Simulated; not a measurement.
# A wrong correction and its price: Zn_i in Al₂ZnS₄

A Zn interstitial, placed in a void with 4 neighbours (Zn_i) in Al₂ZnS₄ (Fd3̄m), in a supercell of 56 atoms, by PBEsol. The same total energies are turned into formation energies twice: with the image charges screened by the host's static dielectric constant, and with no image correction.

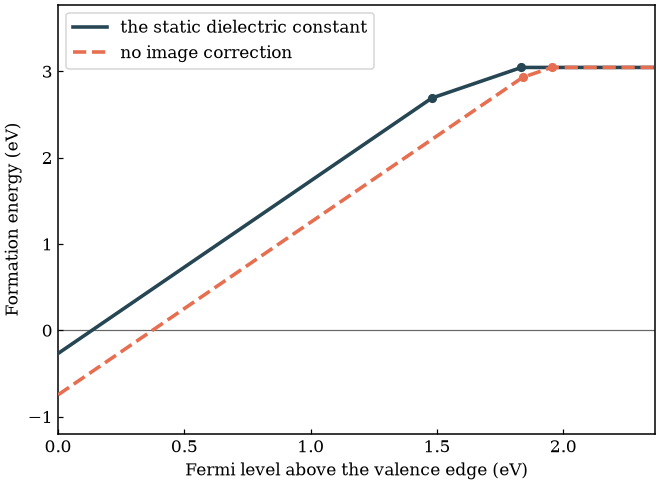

```
charge state  static dielectric constant (eV)  no image correction (eV)  difference (eV)
          +2                            −0.27                     −0.75            −0.48
          +1                             1.21                      1.09            −0.12
           0                             3.04                      3.04             0.00
```

A very large dielectric constant was given, which removes the image correction; the state +2 shifts down by 0.48 eV, while the neutral one stays. ε(+2/+1) moves from 1.48 to 1.84 eV above the valence edge. Energies are for the Fermi level at the valence edge, with pure elements as references.

Unless a measurement is named, the values are calculated.

Measured cost of this study's runs, whether or not they are used above, all on 4 threads of Arm Neoverse V1, shared host:

| run | level | formula | atoms | charge | k-mesh | cutoff | runs | wall time |
| --- | --- | --- | --- | --- | --- | --- | --- | --- |
| relaxation of atoms | PBEsol, spin-polarised | Al16Zn9S32 | 57 | -1 to +1 | 1×1×1 | 420 eV | 3 | 2.2 to 3 min each |
| relaxation of atoms | PBEsol | Al16Zn9S32 | 57 | 0 to +2 | 1×1×1 | 420 eV | 2 | 62 to 70 s each |
| relaxation of atoms | PBEsol | Al2ZnS4 | 56 | 0 | 1×1×1 | 420 eV | 1 | 16 s |
| SCF and bands | PBEsol | Al2ZnS4 | 14 | 0 | 5×5×5 | 420 eV | 2 | 29 s each |
| SCF and fields at the nuclei, from a saved state | PBEsol, spin-polarised | Al16Zn9S32 | 57 | -1 to +1 | 2×2×2 | 420 eV | 3 | 2.6 to 3.3 min each |
| SCF, from a saved state | PBEsol | Al16Zn9S32 | 57 | 0 to +2 | 2×2×2 | 420 eV | 5 | 66 to 92 s each |
| SCF | PBEsol | Al2ZnS4 | 56 | 0 | 2×2×2 | 420 eV | 1 | 27 s |
| place-levels (post-processing) | PBEsol | Al16Zn9S32 | 57 | 0 | – | – | 1 | 0.59 s |
| place-levels (post-processing) (altered settings) | PBEsol | Al16Zn9S32 | 57 | 0 | – | – | 1 | 0.59 s |

Each time is that of one step. Some steps read the files of earlier runs, which need not all be listed here.
